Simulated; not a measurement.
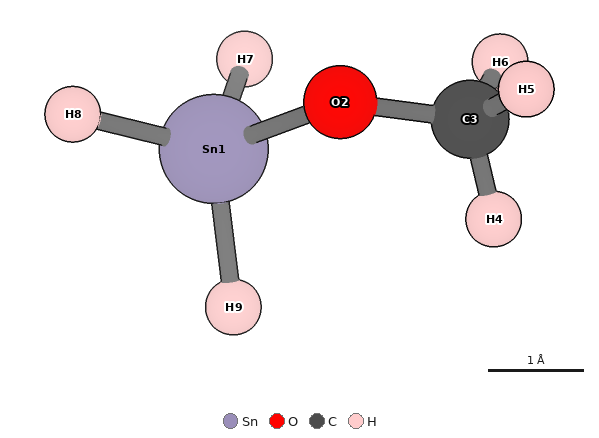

**Figure 1.** The input geometry (ball-and-stick view, seen at a tilt; atoms are numbered from 1 in the order of the input). Sticks mark near contacts.

**CH₆OSn: molecular dynamics**

System: CH₆OSn (Sn(OMe)H3).
Method: RKS BLYP/def2-SVP.

The geometry comes from this level: r2SCAN-D4/def2-TZVP. Figures and captions count atoms from 1; the log counts them from 0 in places.

## The input
```yaml
crystal:
  periodic: [false, false, false]
  atoms:
    - {symbol: Sn, position_ang: [-0.375439, 0.603338, -1.276840]}
    - {symbol: O, position_ang: [-0.334822, 0.553440, 0.696367]}
    - {symbol: C, position_ang: [0.330952, -0.530167, 1.313942]}
    - {symbol: H, position_ang: [-0.117929, -1.501275, 1.056955]}
    - {symbol: H, position_ang: [0.253806, -0.402080, 2.397797]}
    - {symbol: H, position_ang: [1.399479, -0.569760, 1.054697]}
    - {symbol: H, position_ang: [1.246230, 0.636881, -1.817724]}
    - {symbol: H, position_ang: [-1.234684, 2.026517, -1.620302]}
    - {symbol: H, position_ang: [-1.167584, -0.816893, -1.804883]}
basis:
  gaussian: {orbitals: def2-SVP}
hamiltonian: {xc: {name: BLYP}}
md: {timestep: 1 fs, n_steps: 15, ensemble: nvt_langevin, temperature: 300, initial_velocities: maxwell_boltzmann, friction: 0.01, seed: 182}
scf: {omitted_lower_state_checks: [starts]}
```

Hardware: 4 threads of Intel Xeon @ 2.50GHz, 180 GiB of memory available, shared host.

Launched with:
```bash
dft run in.yaml --threads 4 --pin off --events-out ev --progress --plain --max-ram 3916MiB
```

## Log
```
Functional definition: BLYP
  name "BLYP"
  cite "Becke, Phys. Rev. A 38, 3098 (1988) doi:10.1103/PhysRevA.38.3098"
  cite "Lee, Yang & Parr, Phys. Rev. B 37, 785 (1988) doi:10.1103/PhysRevB.37.785"
  parameter beta = 0.0042
  parameter a = 0.04918
  parameter b = 0.132
  parameter c = 0.2533
  parameter d = 0.349
  exchange = b88_x(beta = beta)
  correlation = lyp_c(a = a, b = b, c = c, d = d)
these checks for a lower state are left out or cut short: starts
940 factors; their error is unknown
mean field evaluation 1: about -8999.1007 eV, gradient 5.9e1 eV
mean field evaluation 2: about -8882.8037 eV, gradient 1.9e2 eV
mean field evaluation 4: about -9006.4519 eV, gradient 1.7e1 eV
mean field evaluation 8: about -9006.9944 eV, gradient 2.5e-1 eV
mean field evaluation 16: about -9006.9716 eV, gradient 3.4e-5 eV
mean field -9006.97158675 eV, -331.0001006684 hartree, gradient 3.4e-5 eV, S^2 0.000000; 0 other end points of the search recorded, 0 dependent functions left out
the calculation of the forces begins
reference -9006.97192417 eV, -331.0001130685 hartree; 21, 21 occupied and 63, 63 virtual orbitals, 940 factors
md step     0: t =     0.00 fs  T =   266.7 K  F+E_penalty+E_count = -9006.97158675 eV  E_kin = 0.310224 eV  (24 SCF iters)
these checks for a lower state are left out or cut short: starts, cluster_reference, orbital_swaps, neighbouring_geometries, increment
940 factors; their error is unknown
mean field -9006.91167066 eV, -330.9978987928 hartree, gradient 1.3e-5 eV, S^2 0.000000; 0 other end points of the search recorded, 0 dependent functions left out
[... from here on the field's lines of each further geometry are left out, up to the last ...]
md step     1: t =     1.00 fs  T =   224.4 K  F+E_penalty+E_count = -9006.91167066 eV  E_kin = 0.261037 eV  (27 SCF iters)
md step     2: t =     2.00 fs  T =   172.5 K  F+E_penalty+E_count = -9006.84655451 eV  E_kin = 0.200672 eV  (27 SCF iters)
md step     3: t =     3.00 fs  T =   145.3 K  F+E_penalty+E_count = -9006.82196759 eV  E_kin = 0.169091 eV  (27 SCF iters)
md step     4: t =     4.00 fs  T =   160.9 K  F+E_penalty+E_count = -9006.83153752 eV  E_kin = 0.187126 eV  (27 SCF iters)
md step     5: t =     5.00 fs  T =   184.9 K  F+E_penalty+E_count = -9006.85025382 eV  E_kin = 0.215141 eV  (27 SCF iters)
md step     6: t =     6.00 fs  T =   195.0 K  F+E_penalty+E_count = -9006.85587845 eV  E_kin = 0.226871 eV  (27 SCF iters)
md step     7: t =     7.00 fs  T =   153.0 K  F+E_penalty+E_count = -9006.84809781 eV  E_kin = 0.178021 eV  (27 SCF iters)
md step     8: t =     8.00 fs  T =   157.2 K  F+E_penalty+E_count = -9006.84448246 eV  E_kin = 0.182873 eV  (27 SCF iters)
md step     9: t =     9.00 fs  T =   182.3 K  F+E_penalty+E_count = -9006.86141786 eV  E_kin = 0.212097 eV  (28 SCF iters)
md step    10: t =    10.00 fs  T =   196.8 K  F+E_penalty+E_count = -9006.89045391 eV  E_kin = 0.228977 eV  (28 SCF iters)
md step    11: t =    11.00 fs  T =   201.6 K  F+E_penalty+E_count = -9006.89372314 eV  E_kin = 0.234522 eV  (28 SCF iters)
md step    12: t =    12.00 fs  T =   177.2 K  F+E_penalty+E_count = -9006.85682911 eV  E_kin = 0.206102 eV  (28 SCF iters)
md step    13: t =    13.00 fs  T =   144.7 K  F+E_penalty+E_count = -9006.82498728 eV  E_kin = 0.168389 eV  (29 SCF iters)
md step    14: t =    14.00 fs  T =   170.7 K  F+E_penalty+E_count = -9006.84006721 eV  E_kin = 0.198528 eV  (28 SCF iters)
the calculation of the forces begins
reference -9006.87908499 eV, -330.9967012913 hartree; 21, 21 occupied and 63, 63 virtual orbitals, 940 factors
these checks for a lower state are left out or cut short: starts
940 factors; their error is unknown
mean field -9006.87874099 eV, -330.9966886498 hartree, gradient 1.9e-5 eV, S^2 0.000000; 0 other end points of the search recorded, 0 dependent functions left out
the calculation of the forces begins
reference -9006.87908499 eV, -330.9967012913 hartree; 21, 21 occupied and 63, 63 virtual orbitals, 940 factors
md step    15: t =    15.00 fs  T =   181.1 K  F+E_penalty+E_count = -9006.87874099 eV  E_kin = 0.210713 eV  (11 SCF iters)
```

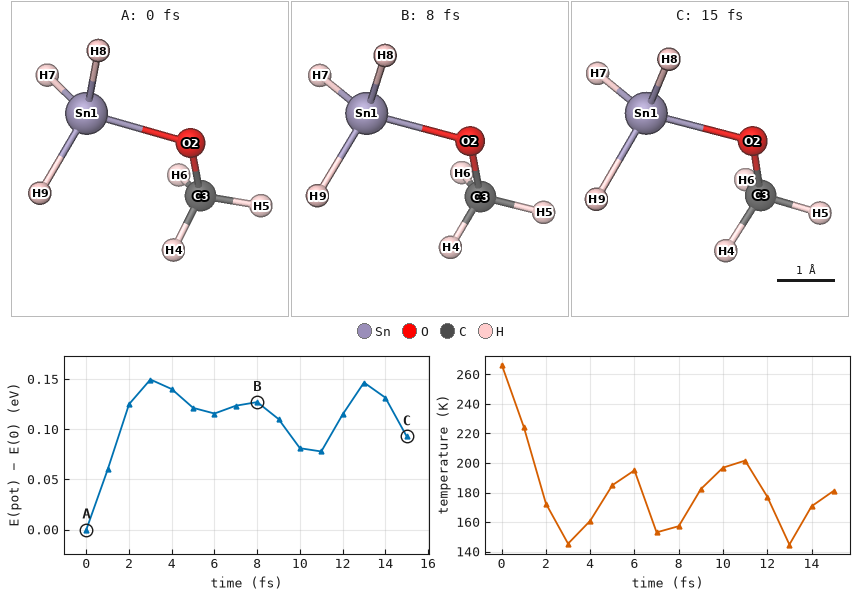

**Figure 2.** Frames of the molecular dynamics (ball-and-stick, seen at a tilt) above the curves, on which the letters mark them. The trajectory kept here has 16 frames over 15 fs. The temperature starts at 267 K, ranges from 145 to 267 K and averages 176 K over the second half. The potential energy ends 0.093 eV above its first value. After an unweighted best fit of the last frame on the first, the root-mean-square displacement is 0.13 Å.

```
Total energy: -9006.87908499 eV, -330.9967012913 hartree
Atom 0 at    -0.376139     0.618498    -1.280970 Å, force    -0.591036    -0.696009    -0.673105 eV/Å
Atom 1 at    -0.355670     0.572515     0.728513 Å, force     0.440211    -0.149016     0.168483 eV/Å
Atom 2 at     0.324575    -0.516702     1.307416 Å, force    -0.579169    -1.786728    -0.145841 eV/Å
Atom 3 at    -0.019311    -1.564110     0.901173 Å, force     0.224799     1.167671     0.466835 eV/Å
Atom 4 at     0.133106    -0.531763     2.390384 Å, force    -0.213703     0.024864     0.404242 eV/Å
Atom 5 at     1.427377    -0.555923     1.218235 Å, force     0.398000     0.426035    -0.310731 eV/Å
Atom 6 at     1.212408     0.750474    -1.969585 Å, force     0.043003     0.148843     0.060681 eV/Å
Atom 7 at    -1.474252     1.928928    -1.416952 Å, force     0.006390     0.169191    -0.262138 eV/Å
Atom 8 at    -1.069863    -0.957789    -1.871696 Å, force     0.271505     0.695149     0.291574 eV/Å
Dipole moment:     0.137717    -0.073032    -0.256246 e Å
Checks for a lower state left out: starts
```

## Trajectory as extended XYZ (Å, eV, eV/Å), 16 frames, from step=0 to step=15
```
9
Properties=species:S:1:pos:R:3:forces:R:3 step=0 time_fs=0.0 energy=-9006.97159 temperature=266.7
Sn   -0.3754    0.6033   -1.2768   -0.0514   0.0772  -0.7702
O    -0.3348    0.5534    0.6964   -0.1330   0.2258   0.8673
C     0.3310   -0.5302    1.3139   -0.2027   0.3293  -0.1368
H    -0.1179   -1.5013    1.0570   -0.1665  -0.5536  -0.0638
H     0.2538   -0.4021    2.3978   -0.0006   0.0030   0.5962
H     1.3995   -0.5698    1.0547    0.5691  -0.1029  -0.0655
H     1.2462    0.6369   -1.8177    0.3717   0.0216  -0.1696
H    -1.2347    2.0265   -1.6203   -0.1931   0.3193  -0.0909
H    -1.1676   -0.8169   -1.8049   -0.1935  -0.3196  -0.1667
9
Properties=species:S:1:pos:R:3:forces:R:3 step=1 time_fs=1.0 energy=-9006.91167 temperature=224.4
Sn   -0.3751    0.6034   -1.2760    0.0630   0.3198  -0.7382
O    -0.3354    0.5558    0.6902   -0.0774   0.1535   1.1892
C     0.3339   -0.5310    1.3172   -1.0204  -0.2208  -1.1686
H    -0.1398   -1.5148    1.0335    0.3199   0.1016   0.1587
H     0.2427   -0.4216    2.3821   -0.0701   0.1183   1.2629
H     1.3898   -0.5437    1.0548    0.9228  -0.2537  -0.1068
H     1.2380    0.6363   -1.8231    0.4556   0.0547  -0.1951
H    -1.2542    2.0116   -1.6059   -0.2106   0.3831  -0.1169
H    -1.1410   -0.8012   -1.7966   -0.3828  -0.6565  -0.2853
9
Properties=species:S:1:pos:R:3:forces:R:3 step=2 time_fs=2.0 energy=-9006.84656 temperature=172.5
Sn   -0.3747    0.6038   -1.2751    0.1728   0.5598  -0.7708
O    -0.3359    0.5586    0.6847   -0.0114   0.0607   1.4980
C     0.3356   -0.5315    1.3202   -1.3958  -0.5324  -1.7978
H    -0.1569   -1.5254    1.0119    0.6866   0.5535   0.3360
H     0.2303   -0.4399    2.3786   -0.1106   0.1759   1.4960
H     1.3908   -0.5213    1.0567    0.9156  -0.3612  -0.0635
H     1.2356    0.6363   -1.8309    0.4580   0.0866  -0.1924
H    -1.2784    1.9992   -1.5939   -0.1885   0.3856  -0.1274
H    -1.1183   -0.7910   -1.7908   -0.5267  -0.9286  -0.3781
9
Properties=species:S:1:pos:R:3:forces:R:3 step=3 time_fs=3.0 energy=-9006.82197 temperature=145.3
Sn   -0.3743    0.6042   -1.2744    0.2229   0.7514  -0.8690
O    -0.3372    0.5613    0.6806    0.0633  -0.0502   1.7511
C     0.3361   -0.5323    1.3215   -1.3413  -0.5888  -1.7812
H    -0.1682   -1.5312    0.9961    0.9148   0.7936   0.4350
H     0.2180   -0.4556    2.3896   -0.0778   0.1799   1.1122
H     1.4025   -0.5030    1.0589    0.5388  -0.4433   0.0592
H     1.2371    0.6358   -1.8426    0.3946   0.1180  -0.1624
H    -1.3070    1.9915   -1.5825   -0.1169   0.3104  -0.1223
H    -1.0987   -0.7896   -1.7904   -0.5984  -1.0711  -0.4225
9
Properties=species:S:1:pos:R:3:forces:R:3 step=4 time_fs=4.0 energy=-9006.83154 temperature=160.9
Sn   -0.3742    0.6048   -1.2738    0.2055   0.8184  -1.0149
O    -0.3391    0.5640    0.6782    0.1387  -0.1720   1.9255
C     0.3358   -0.5336    1.3210   -1.0516  -0.4068  -1.2148
H    -0.1690   -1.5296    0.9855    0.9761   0.8040   0.4433
H     0.2057   -0.4686    2.4120    0.0167   0.1558   0.3029
H     1.4197   -0.4879    1.0634    0.0346  -0.5005   0.1936
H     1.2415    0.6359   -1.8563    0.2861   0.1437  -0.1146
H    -1.3356    1.9875   -1.5698   -0.0248   0.2003  -0.1149
H    -1.0839   -0.7982   -1.7940   -0.5812  -1.0430  -0.4061
9
Properties=species:S:1:pos:R:3:forces:R:3 step=5 time_fs=5.0 energy=-9006.85025 temperature=184.9
Sn   -0.3740    0.6055   -1.2732    0.1116   0.7436  -1.1977
O    -0.3412    0.5674    0.6773    0.2015  -0.2830   2.0182
C     0.3335   -0.5348    1.3196   -0.5883  -0.0052  -0.4349
H    -0.1579   -1.5182    0.9774    0.8484   0.5508   0.3644
H     0.1943   -0.4784    2.4391    0.1114   0.1265  -0.5520
H     1.4369   -0.4769    1.0726   -0.4405  -0.5242   0.2921
H     1.2482    0.6380   -1.8712    0.1508   0.1606  -0.0567
H    -1.3641    1.9863   -1.5569    0.0805   0.0696  -0.1071
H    -1.0763   -0.8164   -1.8014   -0.4754  -0.8388  -0.3263
9
Properties=species:S:1:pos:R:3:forces:R:3 step=6 time_fs=6.0 energy=-9006.85588 temperature=195.0
Sn   -0.3740    0.6065   -1.2730   -0.0035   0.5763  -1.3894
O    -0.3432    0.5705    0.6778    0.2411  -0.3573   2.0270
C     0.3305   -0.5352    1.3181   -0.0703   0.5715   0.3110
H    -0.1397   -1.4989    0.9737    0.5646   0.0361   0.1901
H     0.1865   -0.4851    2.4622    0.1617   0.1094  -1.1684
H     1.4489   -0.4701    1.0856   -0.7464  -0.5154   0.3238
H     1.2572    0.6428   -1.8882   -0.0131   0.1696   0.0138
H    -1.3910    1.9880   -1.5424    0.1866  -0.0651  -0.1024
H    -1.0727   -0.8415   -1.8144   -0.3206  -0.5250  -0.2054
9
Properties=species:S:1:pos:R:3:forces:R:3 step=7 time_fs=7.0 energy=-9006.84810 temperature=153.0
Sn   -0.3741    0.6077   -1.2729   -0.0917   0.3572  -1.5481
O    -0.3445    0.5728    0.6794    0.2718  -0.3979   1.9728
C     0.3282   -0.5351    1.3170    0.4231   1.2235   0.8771
H    -0.1185   -1.4778    0.9738    0.1882  -0.6505  -0.0614
H     0.1840   -0.4901    2.4733    0.1492   0.1107  -1.4265
H     1.4550   -0.4700    1.1020   -0.8653  -0.4633   0.2852
H     1.2671    0.6488   -1.9049   -0.1764   0.1727   0.0846
H    -1.4129    1.9895   -1.5260    0.2636  -0.1626  -0.1079
H    -1.0713   -0.8695   -1.8295   -0.1624  -0.1897  -0.0759
9
Properties=species:S:1:pos:R:3:forces:R:3 step=8 time_fs=8.0 energy=-9006.84448 temperature=157.2
Sn   -0.3742    0.6090   -1.2730   -0.1577   0.1097  -1.6369
O    -0.3451    0.5743    0.6826    0.3004  -0.4095   1.8573
C     0.3264   -0.5342    1.3167    0.7932   1.6717   1.1343
H    -0.0980   -1.4636    0.9731   -0.1421  -1.2241  -0.2860
H     0.1860   -0.4952    2.4695    0.0741   0.1291  -1.3294
H     1.4564   -0.4775    1.1209   -0.8449  -0.3646   0.1948
H     1.2751    0.6550   -1.9200   -0.3075   0.1728   0.1429
H    -1.4307    1.9871   -1.5093    0.3029  -0.2063  -0.1226
H    -1.0724   -0.8979   -1.8436   -0.0184   0.1212   0.0455
9
Properties=species:S:1:pos:R:3:forces:R:3 step=9 time_fs=9.0 energy=-9006.86142 temperature=182.3
Sn   -0.3742    0.6104   -1.2733   -0.2267  -0.1393  -1.6312
O    -0.3455    0.5752    0.6878    0.3198  -0.3911   1.6651
C     0.3255   -0.5320    1.3171    0.9106   1.6872   1.0063
H    -0.0789   -1.4605    0.9693   -0.3084  -1.4319  -0.3855
H     0.1903   -0.5005    2.4530   -0.0514   0.1554  -0.9092
H     1.4530   -0.4882    1.1416   -0.6762  -0.2376   0.0664
H     1.2767    0.6634   -1.9344   -0.3738   0.1716   0.1798
H    -1.4453    1.9799   -1.4917    0.3041  -0.1982  -0.1448
H    -1.0744   -0.9241   -1.8577    0.1020   0.3838   0.1529
9
Properties=species:S:1:pos:R:3:forces:R:3 step=10 time_fs=10.0 energy=-9006.89045 temperature=196.8
Sn   -0.3742    0.6119   -1.2740   -0.3209  -0.3441  -1.5540
O    -0.3467    0.5758    0.6936    0.3427  -0.3668   1.4557
C     0.3253   -0.5289    1.3180    0.6856   1.1760   0.3938
H    -0.0617   -1.4707    0.9600   -0.2726  -1.1406  -0.3005
H     0.1939   -0.5068    2.4268   -0.2215   0.1838  -0.1603
H     1.4435   -0.5006    1.1625   -0.3270  -0.0889  -0.0864
H     1.2710    0.6727   -1.9456   -0.3653   0.1722   0.1870
H    -1.4583    1.9706   -1.4745    0.2889  -0.1676  -0.1691
H    -1.0764   -0.9451   -1.8686    0.1900   0.5761   0.2337
9
Properties=species:S:1:pos:R:3:forces:R:3 step=11 time_fs=11.0 energy=-9006.89372 temperature=201.6
Sn   -0.3744    0.6136   -1.2750   -0.4079  -0.5084  -1.4400
O    -0.3483    0.5761    0.6993    0.3744  -0.3429   1.2517
C     0.3253   -0.5254    1.3185    0.1998   0.2772  -0.5737
H    -0.0497   -1.4931    0.9456   -0.0812  -0.4402  -0.0554
H     0.1931   -0.5143    2.3976   -0.4106   0.1976   0.7858
H     1.4306   -0.5137    1.1821    0.1368   0.0549  -0.2405
H     1.2622    0.6841   -1.9539   -0.3227   0.1714   0.1777
H    -1.4685    1.9608   -1.4579    0.2586  -0.1209  -0.1943
H    -1.0777   -0.9613   -1.8749    0.2528   0.7112   0.2887
9
Properties=species:S:1:pos:R:3:forces:R:3 step=12 time_fs=12.0 energy=-9006.85683 temperature=177.2
Sn   -0.3746    0.6150   -1.2762   -0.4757  -0.6316  -1.2803
O    -0.3498    0.5761    0.7056    0.4028  -0.3189   1.0227
C     0.3251   -0.5221    1.3183   -0.3207  -0.5911  -1.4410
H    -0.0419   -1.5201    0.9316    0.1121   0.2889   0.2023
H     0.1879   -0.5202    2.3743   -0.5758   0.1789   1.6183
H     1.4177   -0.5254    1.1998    0.6141   0.1697  -0.3746
H     1.2506    0.7001   -1.9602   -0.2504   0.1652   0.1550
H    -1.4742    1.9504   -1.4407    0.2012  -0.0477  -0.2221
H    -1.0784   -0.9704   -1.8780    0.2923   0.7866   0.3196
9
Properties=species:S:1:pos:R:3:forces:R:3 step=13 time_fs=13.0 energy=-9006.82499 temperature=144.7
Sn   -0.3749    0.6161   -1.2777   -0.5375  -0.7019  -1.0818
O    -0.3516    0.5759    0.7127    0.4245  -0.2918   0.7626
C     0.3249   -0.5195    1.3166   -0.7081  -1.2152  -1.7089
H    -0.0353   -1.5440    0.9192    0.2301   0.8251   0.3844
H     0.1766   -0.5245    2.3645   -0.6274   0.1317   1.8845
H     1.4099   -0.5355    1.2125    0.9256   0.2587  -0.4436
H     1.2369    0.7183   -1.9630   -0.1444   0.1582   0.1180
H    -1.4762    1.9405   -1.4280    0.1308   0.0352  -0.2438
H    -1.0773   -0.9713   -1.8792    0.3065   0.8000   0.3286
9
Properties=species:S:1:pos:R:3:forces:R:3 step=14 time_fs=14.0 energy=-9006.84007 temperature=170.7
Sn   -0.3754    0.6172   -1.2794   -0.5719  -0.7338  -0.8782
O    -0.3536    0.5746    0.7205    0.4385  -0.2314   0.4678
C     0.3249   -0.5175    1.3126   -0.8009  -1.6190  -1.1572
H    -0.0287   -1.5599    0.9086    0.2718   1.1255   0.4730
H     0.1567   -0.5288    2.3713   -0.4856   0.0765   1.3538
H     1.4136   -0.5461    1.2177    0.8329   0.3421  -0.4104
H     1.2242    0.7347   -1.9659   -0.0453   0.1530   0.0863
H    -1.4756    1.9328   -1.4213    0.0598   0.1146  -0.2563
H    -1.0744   -0.9673   -1.8775    0.3007   0.7724   0.3211
9
Properties=species:S:1:pos:R:3:forces:R:3 step=15 time_fs=15.0 energy=-9006.87874 temperature=181.1
Sn   -0.3761    0.6185   -1.2810   -0.5910  -0.6960  -0.6731
O    -0.3557    0.5725    0.7285    0.4402  -0.1490   0.1685
C     0.3246   -0.5167    1.3074   -0.5792  -1.7867  -0.1458
H    -0.0193   -1.5641    0.9012    0.2248   1.1677   0.4668
H     0.1331   -0.5318    2.3904   -0.2137   0.0249   0.4042
H     1.4274   -0.5559    1.2182    0.3980   0.4260  -0.3107
H     1.2124    0.7505   -1.9696    0.0430   0.1488   0.0607
H    -1.4743    1.9289   -1.4170    0.0064   0.1692  -0.2621
H    -1.0699   -0.9578   -1.8717    0.2715   0.6951   0.2916
```

## Key numbers

```csv
quantity,value
outcome,finished
mean temperature over the second half,176 K
trajectory,"15 steps, 15 fs"
ensemble,nvt_langevin
temperature in the input,300 K
time step,1 fs
potential energy (last step),−9006.8791 eV
SCF solution under orbital rotations (last step),stable
largest force (length of the vector) (last step),1.884 eV/Å
dipole moment (last step),1.44 D
wall time,51 s (CPU time 78 s)
peak memory,0.32 GiB
```

So short a trajectory is not equilibrated. The logged temperature at the start can lie below the typed one, since it is counted over all degrees of freedom. The temperature stays far from the 300 K of the thermostat over the second half: the run isn't equilibrated.
